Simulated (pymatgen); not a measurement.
# Ti₂S₃O₁₂ in two crystal structures

Ti₂S₃O₁₂ is shown here in two structures: trigonal R3̄ with a = 8.585 Å and c = 22.532 Å, and monoclinic P2₁/c with a = 8.670 Å, b = 8.714 Å, c = 14.781 Å and β = 125.4°; both cells were computed by DFT. Both X-ray powder patterns were calculated from the crystal structure from 0° to 30° for Co Kα radiation (1.7903 Å) (kinematic theory, neutral, spherical atoms, the atoms at rest). Lines under 1 % of the strongest are left out.

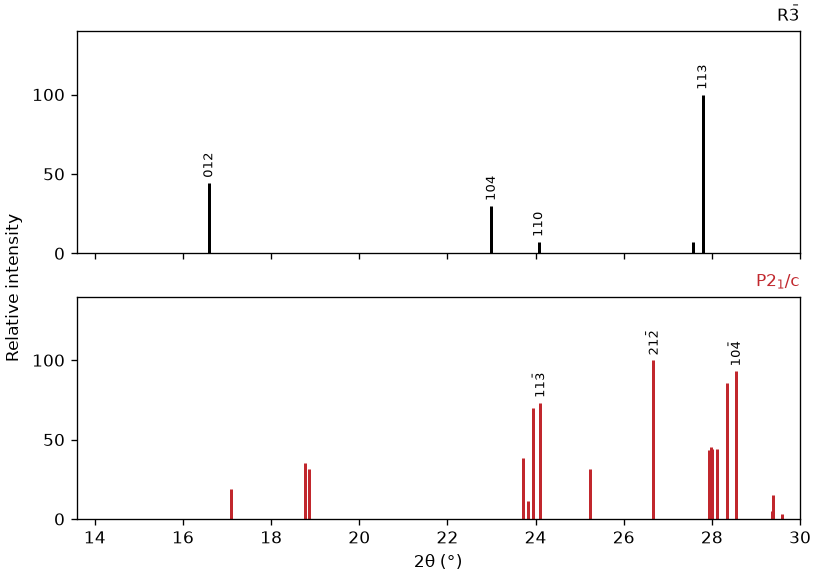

A line at 26.67° (100 %) points to P2₁/c: R3̄ has none within 0.6° of it. The R3̄ form takes 14.1 Å³ an atom, the P2₁/c form 13.4 Å³. The simulation doesn't tell which of the two is stable.

Wall times of the underlying runs (pymatgen, X-ray powder pattern, Ti2S3O12): 2 runs, 1.4 to 1.7 s each, on 1 thread of Intel Xeon 6975P-C (Granite Rapids), shared host.
